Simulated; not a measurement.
CdBr2: single-point calculation

System: CdBr2 (R-3m, 3 atoms in the cell).
Method: DFT PBE+D3(BJ), scalar-relativistic, plane waves, PAW, no spin polarisation.

The structure derives from an entry of the Crystallography Open Database. Figures and captions count atoms from 1; the log counts them from 0 in places.

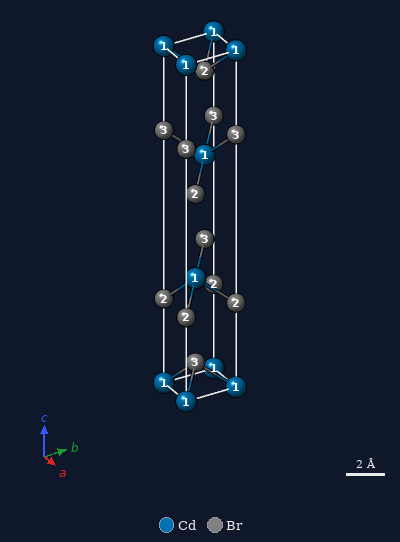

**Figure 1.** The structure (ball-and-stick view of the cell 3 times as large as that of the calculation, set on its symmetry axes, seen slightly off an axis; atoms are numbered from 1 in the order of the input).

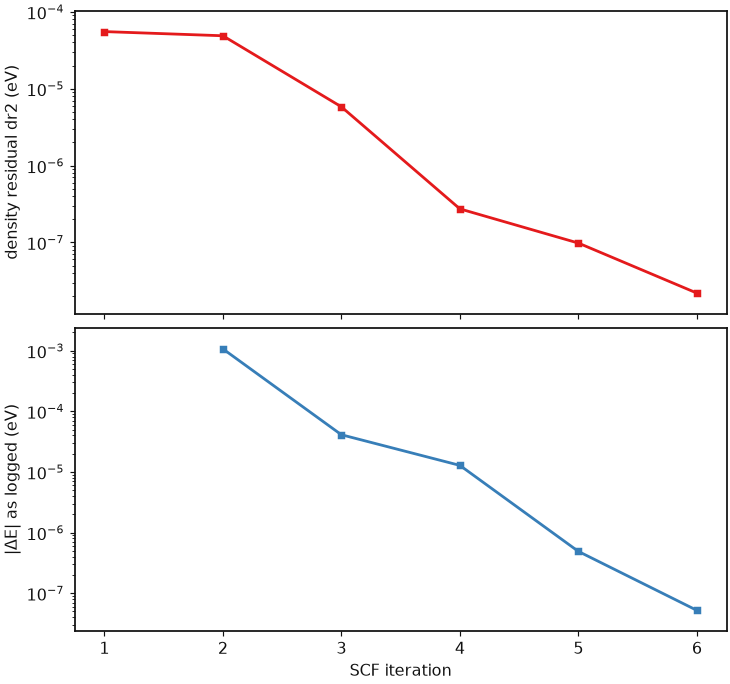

**Figure 2.** Convergence of the self-consistent field: density residual dr2 and size of the energy change against the SCF iteration. The residual falls at every step.

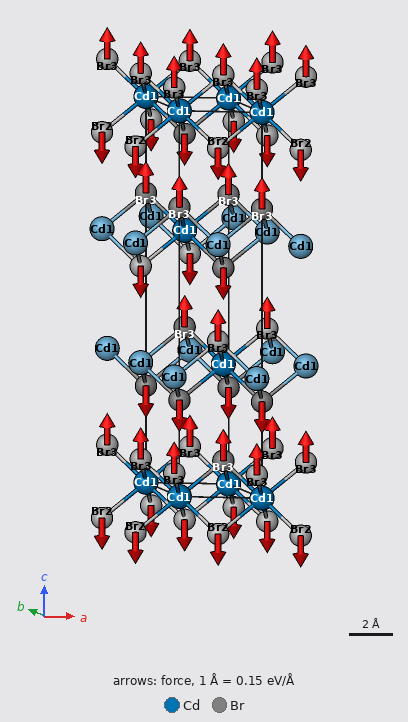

**Figure 3.** Forces on the atoms as red arrows (ball-and-stick view of the cell 3 times as large as that of the calculation, set on its symmetry axes, seen slightly off an axis; neighbours outside the cell are drawn fainter; atoms are numbered from 1 in the order of the input). The largest act on Br2, Br3 (0.23 eV/Å). The geometry is not a stationary point of this energy.

These pictures come from the run below.

The input:
```yaml
crystal:
  lattice:
    - [1.975, 1.1402667816, 6.2233333333]
    - [-1.975, 1.1402667816, 6.2233333333]
    - [0.0, -2.2805335633, 6.2233333333]
  atoms:
    - { symbol: Cd, position: [0.0, 0.0, 0.0] }
    - { symbol: Br, position: [0.25, 0.25, 0.25] }
    - { symbol: Br, position: [0.75, 0.75, 0.75] }
basis:
  ecutwfc: 420
kpoints:
  mp_grid: { grid: [6, 6, 6] }
hamiltonian:
  xc: pbe
  dispersion: d3bj
scf:
  occupations: { method: gaussian, width: 0.1 }
output:
  forces: true
  stress: true
  eigenvalues: true
```

Command:
```bash
dft run input.yaml --threads 2 --pin off --max-ram 5120MiB --backend cpu --events-out ev --progress --plain --runs-dir out
```

The program's output:
```
basis.fft_grid_basis auto: the FFT boxes are laid along the combinations [[1, 0, -1], [0, 1, -1], [0, 0, 1]] of the cell's own vectors, 3.950, 3.950 and 6.628 Å long. The dense box has 27×27×45 points. Along the cell's own vectors, as sized, it would have 45×45×45, 2.78 times as many. Of the 12 symmetry operations that the crystal satisfies within crystal.symmetry.tolerance (time reversal apart; of a slab, those that keep its plane) the dense box along the cell's own vectors carries 12, and the one as laid loses 8 of those. basis.fft_grid_basis: typed keeps the cell's own vectors: state it where this run's energies or levels are differenced outside the engine with another run's, or held beside a run that keeps those vectors.
Engine: dft, x86_64-unknown-linux-gnu
Pseudopotentials: kind: paw
Pseudopotential: Cd, paw, valence charge 20, recommended cutoff 420 eV (normal), Cd.paw
Pseudopotential: Br, paw, valence charge 7, recommended cutoff 420 eV (normal), Br.paw
Functional definition: PBE
  parameter kappa = 0.804
  parameter beta = 0.06672455060314922
  exchange = pbe_x(kappa = kappa, mu = beta*pi^2/3)
  correlation = pbe_c(beta = beta)
Crystal: 3 atoms, lattice volume = 84.091 Å³
Basis set: ecut = 420 eV, 1671 PW (Γ), FFT grids on a1−a3, a2−a3, a3, exchange–correlation on 54×54×90 points (8 copies of the dense FFT grid, shifted against one another)
Bands: 21, of which v1, the nominal top of the filled ones, is band 17 counted from 1 (16 counted from 0)
Symmetry: 12 space group operations
Space group: R-3m (ITA 166), of the structure as read, at distance tolerance 4.4e-5 Å
k-points: 32 of 216
Non-local potential: Cd, projectors of the file, l = 0: 3, l = 1: 2, l = 2: 2, l = 3: 1
Non-local potential: Br, projectors of the file, l = 0: 2, l = 1: 2, l = 2: 2
PAW form: soft (Blöchl's): semilocal exchange-correlation on the pseudo side does not see the compensation charge
PAW one-centre angular grid: Cd, 590 points (default); XC on 64 Gauss nodes
PAW one-centre angular grid: Br, 110 points (default); XC on 64 Gauss nodes
Initial density: superposition of atomic densities (neutral atoms: chi_scale 0, normalization atom), corrected by the library's trained network
Initial wavefunctions: pseudopotential atomic-orbital guess
Functional: x = pbe(κ = 0.804, μ = 0.2195149727645171), c = pbe(β = 0.06672455060314922)
SCF iter   1: F=—  HF=-13824.229307 eV  |F-HF|=—  |Δ(HF+E_count)|=         —  Δρ=4.16e-4  dr2=5.53e-5  ethr=1.77e-3  ⟨swp⟩=5.8  Hψ=3176  notcnv=0
preconditioner: auto → Resta (q_TF=auto, 2.346 Å⁻¹)  ε∞=3.9  [insulator: Δε(μ)=2.871 eV  Ē_g=12.161 eV  σ=0.100 eV  W_gap=1.00  n_scr=22 (ndim 8)  ℏωp=20.6 eV  f_vac=0.079  D(μ)=0.00/eV (n_scr^D=0)  ε∞_Penn≈3.9]
SCF iter   2: F=—  HF=-13824.230376 eV  |F-HF|=—  |Δ(HF+E_count)|=   1.07e-3  Δρ=2.87e-4  dr2=4.88e-5  ethr=1.63e-7  ⟨swp⟩=4.0  Hψ=2098  notcnv=0
SCF iter   3: F=—  HF=-13824.230417 eV  |F-HF|=—  |Δ(HF+E_count)|=   4.10e-5  Δρ=1.12e-4  dr2=5.81e-6  ethr=1.43e-7  ⟨swp⟩=2.0  Hψ=861  notcnv=0
SCF iter   4: F=—  HF=-13824.230430 eV  |F-HF|=—  |Δ(HF+E_count)|=   1.28e-5  Δρ=1.67e-5  dr2=2.73e-7  ethr=1.71e-8  ⟨swp⟩=2.0  Hψ=1088  notcnv=0
iter 5 did not close the SCF: its close was put off for the readings that it lacked (scf_convergence_deferred on its scf_iter line)
SCF iter   5: F=-13824.230431 eV  HF=-13824.230431 eV  |F-HF|=2.77e-8  |Δ(HF+E_count)|=   4.88e-7  Δρ=1.26e-5  dr2=9.80e-8  ethr=8.03e-10  ⟨swp⟩=2.1  Hψ=1127  notcnv=0
SCF iter   6: F=-13824.230431 eV  HF=-13824.230431 eV  |F-HF|=1.21e-8  |Δ(HF+E_count)|=   5.20e-8  Δρ=4.46e-6  dr2=2.19e-8  ethr=2.88e-10  ⟨swp⟩=3.4  Hψ=2899  notcnv=0
SCF 1 converged in 6 iterations: F = -13824.230431 eV  dr2 = 2.19e-8
  greatest PAW one-centre occupation: 1.000 electrons in one spin orbital (limit 2), on the Cd atom at site 0 (counted from 0), in its partial waves of l = 0
SCF converged after 6 iterations
Free energy (F): -13824.230431 eV
Harris-Foulkes:  -13824.230431 eV  (|F-HF|=1.21e-8)
Internal energy: -13824.230431 eV  (E = F + TS)
E sigma→0 (E₀):  -13824.230431 eV
Fermi energy:    6.063363 eV
--- Per-component energies (eV) ---
  E_band       = -556.724465
  E_kinetic    = 772.207505
  E_local      = -5130.291748  (includes V_loc(G=0)·N_el)
  E_nonlocal   = 175.895318
  E_hartree    = 2309.701861
  E_xc         = -705.141723
  E_vxc        = -428.050352  (∫ρ·V_xc dr)
  E_paw        = -8578.279908  (= ΣΔE_a)
  E_vpaw       = -565.893407  (= ΣTr[D̂ρ^β])
  E_aug_tail   = 0.000013  (compensation charges beyond the density's cutoff)
  E_ewald      = -2667.466100
  E_disp       = -0.855648  (pairwise vdW)
  E_smearing   = -0.000000  (= −TS)
  E_closure    = -0.000000  (closes the sum)
  Σ components = -13824.230431   (vs F -13824.230431, Δ=0.00e0)
--- Forces (eV/Å), atoms counted from 1 ---
  atom   1  Cd     0.00000000     0.00000000     0.00000000
  atom   2  Br     0.00000000     0.00000000    -0.23312806
  atom   3  Br    -0.00000000    -0.00000000     0.23312806
  max |Σ_I F_I| component: 2.05e-29 eV/Å
--- Stress (GPa, compression-positive) ---
        1.746843       0.000000      -0.000000
        0.000000       1.746843       0.000000
       -0.000000       0.000000       1.634035
  P = ⅓ Tr σ = 1.7092 GPa (17.092 kbar)
--- Band table (eV; the first three rows and the last of 32) ---
  k-point 0: bands = ["-96.1565", "-57.2389", "-57.2389", "-57.2354", "-9.3516", "-8.6928", "-2.4425", "-2.4425", "-2.3068", "-2.1157", "-2.1157", "1.0521", "4.1225", "4.1225", "4.4026", "4.4362", "4.4362", "7.4971", "9.9370", "12.6170", "12.6170"]
  k-point 1: bands = ["-96.1564", "-57.2391", "-57.2389", "-57.2353", "-9.2307", "-8.6865", "-2.4063", "-2.3812", "-2.2450", "-2.1343", "-2.1129", "1.1564", "3.2006", "3.6782", "3.8768", "4.3748", "4.4124", "8.4614", "10.8019", "11.7798", "13.0608"]
  k-point 2: bands = ["-96.1564", "-57.2395", "-57.2390", "-57.2353", "-8.9624", "-8.6816", "-2.3708", "-2.3090", "-2.1634", "-2.0819", "-2.0617", "1.2146", "2.1874", "2.7777", "3.4190", "4.1169", "4.2624", "8.9414", "11.0576", "12.7811", "13.6047"]
  k-point 31: bands = ["-96.1565", "-57.2389", "-57.2389", "-57.2354", "-9.1812", "-8.8987", "-2.4402", "-2.4402", "-2.2710", "-2.1155", "-2.1155", "1.7063", "3.0475", "3.9792", "3.9792", "4.5736", "4.5736", "8.8272", "9.9982", "12.8812", "12.8812"]
```

Key numbers:

| quantity | value |
| --- | --- |
| outcome | converged |
| space group (tolerance 0.01 Å) | R-3m (166) |
| electrons treated | 34 |
| free energy | −13824.2304 eV |
| Fermi energy | 6.063 eV |
| gap on the k-point mesh | 2.87 eV |
| pressure | 1.71 GPa |
| largest force (length of the vector) | 0.233 eV/Å |
| hardware | 2 threads of an x86-64 CPU, shared host |
| wall time | 2.9 s (CPU time 5.1 s) |
| peak memory | 0.38 GiB |
